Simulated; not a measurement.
# AlMgH (singlet): correlated methods under varied settings at distance Al1–Mg2 = 4.646 Å

Aim: run AlMgH (singlet) at one geometry under a spread of methods and options, and see what each costs and gives.

Computed with an electronic-structure code, Gaussian basis. Level: the settings change from run to run.

15 further runs of the same task are left out: 1 for a mislabelled method, 8 that didn't finish, 6 set aside as unsound or not needed.

## Step 1: What is computed

The geometry derives from a PBE0/def2-TZVP stationary point (not a proven minimum). One bond is set to the value named and the two fragments are kept rigid.

3 atoms, charge 0, spin multiplicity 1.

Atoms are counted from 1 here; the program's logs count them from 0.

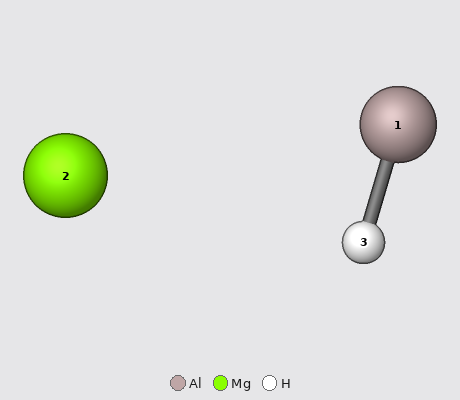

The structure; aluminium light grey, magnesium green, hydrogen white; atoms are numbered from 1 in the order of the file.

## Step 2: MP2 on UHF/6-31G

The input, in.yaml:

```yaml
crystal:
  periodic: [false, false, false]
  atoms:
    - {symbol: Al, position_ang: [0.000000, -0.547459, 1.777961]}
    - {symbol: Mg, position_ang: [0.000000, -0.456247, -2.867144]}
    - {symbol: H, position_ang: [0.000000, 1.003706, 1.089183]}
basis:
  gaussian: {orbitals: 6-31G}
magnetization: {spin_polarized: true, initial_magnetization: 0}
correlation: {method: mp2, electrons: outside_noble_gas}
output: {forces: true}
```

Command:

```console
> dft run in.yaml --threads 1 --pin off --events-out ev --progress --plain --max-ram 2393MiB
```

Standard output:

```text
Functional definition: HF
  name "HF"
  cite "Fock, Z. Phys. 61, 126 (1930) doi:10.1007/BF01340294"
  parent pbe
  exchange = exact_x
  correlation = 0
302 factors; integrals over basis functions are off by at most 1.5e-4 eV
mean field evaluation 1: about -12027.7991 eV, gradient 3.8e0 eV
mean field evaluation 2: about -12027.7995 eV, gradient 3.8e0 eV
mean field evaluation 4: about -12028.0273 eV, gradient 2.2e-1 eV
mean field evaluation 8: about -12028.0282 eV, gradient 2.2e-6 eV
mean field evaluation 16: about -12028.0282 eV, gradient 1.5e-3 eV
mean field evaluation 32: about -12028.0282 eV, gradient 3.6e-7 eV
mean field evaluation 64: about -12028.0238 eV, gradient 7.8e-2 eV
mean field -12028.02817432 eV, -442.0218825161 hartree, gradient 8.7e-10 eV, S^2 0.000828; 8 other end points of the search recorded, 0 dependent functions left out
10 core orbitals not correlated: weight in the atoms' cores, before any rotation towards them, 1.000 or more for the frozen orbitals, at most 0.000 for the correlated occupied ones
reference -12028.02817432 eV, -442.0218825161 hartree; 3, 3 occupied and 15, 15 virtual orbitals, 302 factors
second order -1.31503599 eV of doubles, -0.00000000 eV of singles
the calculation of the forces begins
Total energy: -12029.34321031 eV, -442.0702091972 hartree
Atom 0 at     0.000000    -0.547459     1.777961 Å, force    -0.000000    -0.296869     0.119928 eV/Å
Atom 1 at     0.000000    -0.456247    -2.867144 Å, force    -0.000000     0.000156     0.013061 eV/Å
Atom 2 at     0.000000     1.003706     1.089183 Å, force     0.000000     0.296713    -0.132988 eV/Å
Dipole moment:     0.000000     0.176582    -0.113497 e Å
```

Wall time 0.63 s (1 thread of Intel Xeon Platinum 8488C, shared host).

From the report: ⟨S²⟩ of the determinant 0.001 (pure singlet: 0.00).

## Step 3: BCCD on RHF/6-31G

in.yaml: that of step 2 with these lines changed.

```diff
@@ -8,4 +8,4 @@
   gaussian: {orbitals: 6-31G}
-magnetization: {spin_polarized: true, initial_magnetization: 0}
-correlation: {method: mp2, electrons: outside_noble_gas}
-output: {forces: true}
+magnetization: {spin_polarized: false}
+correlation: {method: bccd, electrons: all}
+accuracy: high
```

Same command.

Standard output:

```text
Functional definition: HF
  name "HF"
  cite "Fock, Z. Phys. 61, 126 (1930) doi:10.1007/BF01340294"
  parent pbe
  exchange = exact_x
  correlation = 0
585 factors; integrals over basis functions are off by at most 3.7e-9 eV
mean field evaluation 1: about -12027.7988 eV, gradient 5.3e0 eV
mean field evaluation 2: about -12027.7994 eV, gradient 5.3e0 eV
mean field evaluation 4: about -12028.0274 eV, gradient 3.1e-1 eV
mean field evaluation 8: about -12028.0282 eV, gradient 3.3e-4 eV
mean field evaluation 16: about -12028.0271 eV, gradient 3.0e-1 eV
mean field evaluation 32: about -12020.0849 eV, gradient 1.0e1 eV
mean field -12028.02820815 eV, -442.0218837593 hartree, gradient 3.2e-8 eV, S^2 0.000000; 1 other end points of the search recorded, 0 dependent functions left out; unrestricted orbitals would lower it
reference -12028.02820815 eV, -442.0218837593 hartree; 13, 13 occupied and 15, 15 virtual orbitals, 585 factors
second order -1.48732844 eV of doubles, -0.00000000 eV of singles
cycle   1  -1.97247663 eV  change   -4.9e-1 eV  update   9.5e-2
cycle   2  -2.32545483 eV  change   -3.5e-1 eV  update   4.5e-2
cycle   3  -2.31958143 eV  change    5.9e-3 eV  update   6.1e-3
cycle   4  -2.32424348 eV  change   -4.7e-3 eV  update   1.8e-3
cycle   5  -2.32473462 eV  change   -4.9e-4 eV  update   5.9e-4
cycle   6  -2.32426451 eV  change    4.7e-4 eV  update   1.7e-4
cycle   7  -2.32426602 eV  change   -1.5e-6 eV  update   5.0e-5
cycle   8  -2.32431706 eV  change   -5.1e-5 eV  update   1.8e-5
cycle   9  -2.32430164 eV  change    1.5e-5 eV  update   8.0e-6
cycle  10  -2.32430048 eV  change    1.2e-6 eV  update   3.7e-6
cycle  11  -2.32429916 eV  change    1.3e-6 eV  update   1.8e-6
cycle  12  -2.32430068 eV  change   -1.5e-6 eV  update   7.7e-7
cycle  13  -2.32430074 eV  change   -5.4e-8 eV  update   1.7e-7
cycle  14  -2.32430066 eV  change    7.4e-8 eV  update   6.1e-8
cycle  15  -2.32430063 eV  change    2.9e-8 eV  update   3.7e-8
cycle  16  -2.32430062 eV  change    1.7e-8 eV  update   2.1e-8
cycle  17  -2.32430023 eV  change    3.9e-7 eV  update   2.1e-7
cycle  18  -2.32430000 eV  change    2.3e-7 eV  update   1.0e-7
cycle  19  -2.32429997 eV  change    2.5e-8 eV  update   2.3e-8
cycle  20  -2.32429998 eV  change   -5.4e-9 eV  update   6.7e-9
cycle  21  -2.32429998 eV  change   -1.2e-9 eV  update   2.7e-9
Total energy: -12030.35250813 eV, -442.1073002081 hartree
```

Wall time 0.84 s (1 thread of Intel Xeon Platinum 8488C, shared host).

From the report: correlation -2.3243 eV; largest double amplitude 0.12.

## Step 4: MP2 on UHF/6-31G

in.yaml: that of step 3 with these lines changed.

```diff
@@ -8,4 +8,3 @@
   gaussian: {orbitals: 6-31G}
-magnetization: {spin_polarized: false}
-correlation: {method: bccd, electrons: all}
-accuracy: high
+magnetization: {spin_polarized: true, initial_magnetization: 0}
+correlation: {method: mp2, electrons: all}
```

Same command.

Standard output:

```text
Functional definition: HF
  name "HF"
  cite "Fock, Z. Phys. 61, 126 (1930) doi:10.1007/BF01340294"
  parent pbe
  exchange = exact_x
  correlation = 0
302 factors; integrals over basis functions are off by at most 1.5e-4 eV
mean field evaluation 1: about -12027.7991 eV, gradient 3.8e0 eV
mean field evaluation 2: about -12027.7995 eV, gradient 3.8e0 eV
mean field evaluation 4: about -12028.0273 eV, gradient 2.2e-1 eV
mean field evaluation 8: about -12028.0282 eV, gradient 2.2e-6 eV
mean field evaluation 16: about -12028.0282 eV, gradient 1.5e-3 eV
mean field evaluation 32: about -12028.0282 eV, gradient 3.6e-7 eV
mean field evaluation 64: about -12028.0238 eV, gradient 7.8e-2 eV
mean field -12028.02817432 eV, -442.0218825161 hartree, gradient 8.7e-10 eV, S^2 0.000828; 8 other end points of the search recorded, 0 dependent functions left out
reference -12028.02817432 eV, -442.0218825161 hartree; 13, 13 occupied and 15, 15 virtual orbitals, 302 factors
second order -1.48687889 eV of doubles, -0.00000000 eV of singles
Total energy: -12029.51505321 eV, -442.0765243074 hartree
```

Run time: 0.45 s. Hardware: 1 thread of Intel Xeon Platinum 8488C, shared host.

From the report: ⟨S²⟩ of the determinant 0.001 (pure singlet: 0.00).

## Step 5: CCSD on RHF/6-31G

in.yaml: that of step 4 with these lines changed.

```diff
@@ -8,3 +8,4 @@
   gaussian: {orbitals: 6-31G}
-magnetization: {spin_polarized: true, initial_magnetization: 0}
-correlation: {method: mp2, electrons: all}
+magnetization: {spin_polarized: false}
+correlation: {method: ccsd, electrons: outside_noble_gas}
+accuracy: high
```

Launched as before.

Standard output:

```text
Functional definition: HF
  name "HF"
  cite "Fock, Z. Phys. 61, 126 (1930) doi:10.1007/BF01340294"
  parent pbe
  exchange = exact_x
  correlation = 0
585 factors; integrals over basis functions are off by at most 3.7e-9 eV
mean field evaluation 1: about -12027.7988 eV, gradient 5.3e0 eV
mean field evaluation 2: about -12027.7994 eV, gradient 5.3e0 eV
mean field evaluation 4: about -12028.0274 eV, gradient 3.1e-1 eV
mean field evaluation 8: about -12028.0282 eV, gradient 3.3e-4 eV
mean field evaluation 16: about -12028.0271 eV, gradient 3.0e-1 eV
mean field evaluation 32: about -12020.0849 eV, gradient 1.0e1 eV
mean field -12028.02820815 eV, -442.0218837593 hartree, gradient 3.2e-8 eV, S^2 0.000000; 1 other end points of the search recorded, 0 dependent functions left out; unrestricted orbitals would lower it
10 core orbitals not correlated: weight in the atoms' cores, before any rotation towards them, 1.000 or more for the frozen orbitals, at most 0.000 for the correlated occupied ones
reference -12028.02820815 eV, -442.0218837593 hartree; 3, 3 occupied and 15, 15 virtual orbitals, 585 factors
second order -1.31547206 eV of doubles, -0.00000000 eV of singles
cycle   1  -1.80605232 eV  change   -4.9e-1 eV  update   9.6e-2
cycle   2  -2.16492550 eV  change   -3.6e-1 eV  update   4.5e-2
cycle   3  -2.16069137 eV  change    4.2e-3 eV  update   6.0e-3
cycle   4  -2.16601669 eV  change   -5.3e-3 eV  update   1.7e-3
cycle   5  -2.16643054 eV  change   -4.1e-4 eV  update   5.6e-4
cycle   6  -2.16570458 eV  change    7.3e-4 eV  update   1.6e-4
cycle   7  -2.16586721 eV  change   -1.6e-4 eV  update   4.4e-5
cycle   8  -2.16588567 eV  change   -1.8e-5 eV  update   1.6e-5
cycle   9  -2.16586377 eV  change    2.2e-5 eV  update   8.5e-6
cycle  10  -2.16586795 eV  change   -4.2e-6 eV  update   3.8e-6
cycle  11  -2.16586734 eV  change    6.0e-7 eV  update   1.5e-6
cycle  12  -2.16586784 eV  change   -5.0e-7 eV  update   5.3e-7
cycle  13  -2.16586767 eV  change    1.7e-7 eV  update   1.6e-7
cycle  14  -2.16586779 eV  change   -1.2e-7 eV  update   5.6e-8
cycle  15  -2.16586777 eV  change    2.2e-8 eV  update   3.3e-8
cycle  16  -2.16586795 eV  change   -1.8e-7 eV  update   1.2e-7
cycle  17  -2.16586808 eV  change   -1.3e-7 eV  update   5.4e-8
cycle  18  -2.16586809 eV  change   -6.7e-9 eV  update   1.2e-8
cycle  19  -2.16586808 eV  change    2.1e-9 eV  update   4.6e-9
cycle  20  -2.16586808 eV  change    2.2e-9 eV  update   1.8e-9
cycle  21  -2.16586808 eV  change  -1.9e-10 eV  update  6.0e-10
Total energy: -12030.19407624 eV, -442.1014779433 hartree
```

Wall time 0.45 s (1 thread of Intel Xeon Platinum 8488C, shared host).

From the report: correlation -2.1659 eV; T1 0.014; largest double amplitude 0.12.

## Step 6: MP2 on UHF/cc-pVDZ

The input, in.yaml:

```yaml
crystal:
  periodic: [false, false, false]
  atoms:
    - {symbol: Al, position_ang: [0.000000, -0.547459, 1.777961]}
    - {symbol: Mg, position_ang: [0.000000, -0.456247, -2.867144]}
    - {symbol: H, position_ang: [0.000000, 1.003706, 1.089183]}
basis:
  gaussian: {orbitals: cc-pVDZ}
magnetization: {spin_polarized: true, initial_magnetization: 0}
correlation: {method: mp2, electrons: valence}
output: {forces: true}
```

Same command.

Standard output:

```text
Functional definition: HF
  name "HF"
  cite "Fock, Z. Phys. 61, 126 (1930) doi:10.1007/BF01340294"
  parent pbe
  exchange = exact_x
  correlation = 0
388 factors; integrals over basis functions are off by at most 1.1e-3 eV
mean field evaluation 1: about -12028.8131 eV, gradient 4.4e0 eV
mean field evaluation 2: about -12028.8205 eV, gradient 4.5e0 eV
mean field evaluation 4: about -12029.1176 eV, gradient 2.6e-1 eV
mean field evaluation 8: about -12029.1192 eV, gradient 1.0e-6 eV
mean field evaluation 16: about -12029.1202 eV, gradient 3.1e-1 eV
mean field evaluation 32: about -12029.1261 eV, gradient 1.6e-8 eV
mean field evaluation 64: about -12029.1178 eV, gradient 2.8e-1 eV
mean field evaluation 96: about -12029.1254 eV, gradient 2.3e-2 eV
mean field evaluation 128: about -12029.1214 eV, gradient 1.0e-1 eV
mean field -12029.12609801 eV, -442.0622304674 hartree, gradient 6.3e-8 eV, S^2 0.119561; 9 other end points of the search recorded, 0 dependent functions left out
6 core orbitals not correlated, not the lowest: weight in the atoms' cores, before any rotation towards them, 1.000 or more for the frozen orbitals, at most 0.000 for the correlated occupied ones
reference -12029.12609801 eV, -442.0622304674 hartree; 7, 7 occupied and 28, 28 virtual orbitals, 388 factors
second order -2.04053189 eV of doubles, -0.00000000 eV of singles
the calculation of the forces begins
Total energy: -12031.16662990 eV, -442.1372186312 hartree
Atom 0 at     0.000000    -0.547459     1.777961 Å, force    -0.000000     0.119001    -0.093743 eV/Å
Atom 1 at     0.000000    -0.456247    -2.867144 Å, force    -0.000000    -0.003990     0.032643 eV/Å
Atom 2 at     0.000000     1.003706     1.089183 Å, force     0.000000    -0.115010     0.061099 eV/Å
Dipole moment:     0.000000     0.090533    -0.077942 e Å
```

It took 1.4 s on 1 thread of Intel Xeon Platinum 8488C, shared host.

From the report: ⟨S²⟩ of the determinant 0.120 (pure singlet: 0.00).

(Part 1 of 2 ends here.)
